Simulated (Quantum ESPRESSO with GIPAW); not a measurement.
# NMR shieldings of KF by LDA, Wu-Cohen and PBE

Carobbiite (KF), cubic, space group Fm3̄m (No. 225). The magnetic shielding tensors come from the GIPAW calculations (LDA, Wu-Cohen and PBE, Quantum ESPRESSO), with the atoms as given. Atoms, cutoff and mesh are the same in all of them. The shieldings leave out the macroscopic shape term, which is the same for all sites.

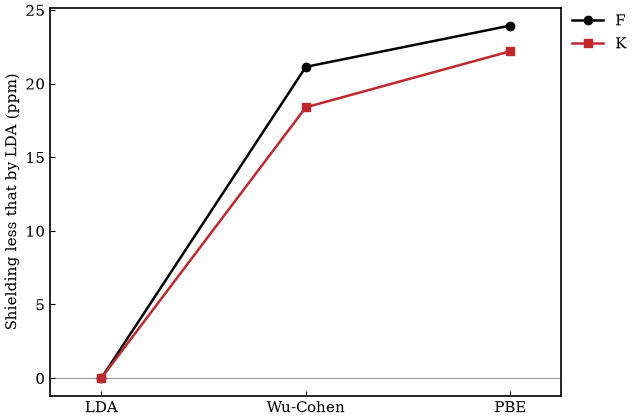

| site | neighbours | LDA (ppm) | Wu-Cohen (ppm) | PBE (ppm) |
| --- | --- | --- | --- | --- |
| F | six K at 2.67 Å | 234.9 | 256.0 | 258.8 |
| K | six F at 2.67 Å | 1152.8 | 1171.2 | 1175.0 |

F answers more to the functional: its shielding spans 23.9 ppm, that of K 22.2 ppm. A reference compound computed with the same functional takes up part of such changes, so shifts agree better than shieldings.

Measured cost of this study's runs, whether or not they are used above (KF, 2 atoms, k-mesh 5×5×5, cutoff 55 Ry), all on 4 MPI ranks of Intel Xeon 6975P-C (Granite Rapids), shared host:

| program | run | level | wall time |
| --- | --- | --- | --- |
| Quantum ESPRESSO's pw.x | SCF | PBE | 6.1 s |
| Quantum ESPRESSO's gipaw.x | NMR shieldings | PBE | 18 s |
| Quantum ESPRESSO's pw.x | SCF | LDA | 4.2 s |
| Quantum ESPRESSO's gipaw.x | NMR shieldings | LDA | 20 s |
| Quantum ESPRESSO's pw.x | SCF | Wu-Cohen | 6.2 s |
| Quantum ESPRESSO's gipaw.x | NMR shieldings | Wu-Cohen | 21 s |

Each time is that of one step. Some steps read the files of earlier runs, which need not all be listed here.

[This study's Quantum ESPRESSO runs used a patched development version (8.0dev).]
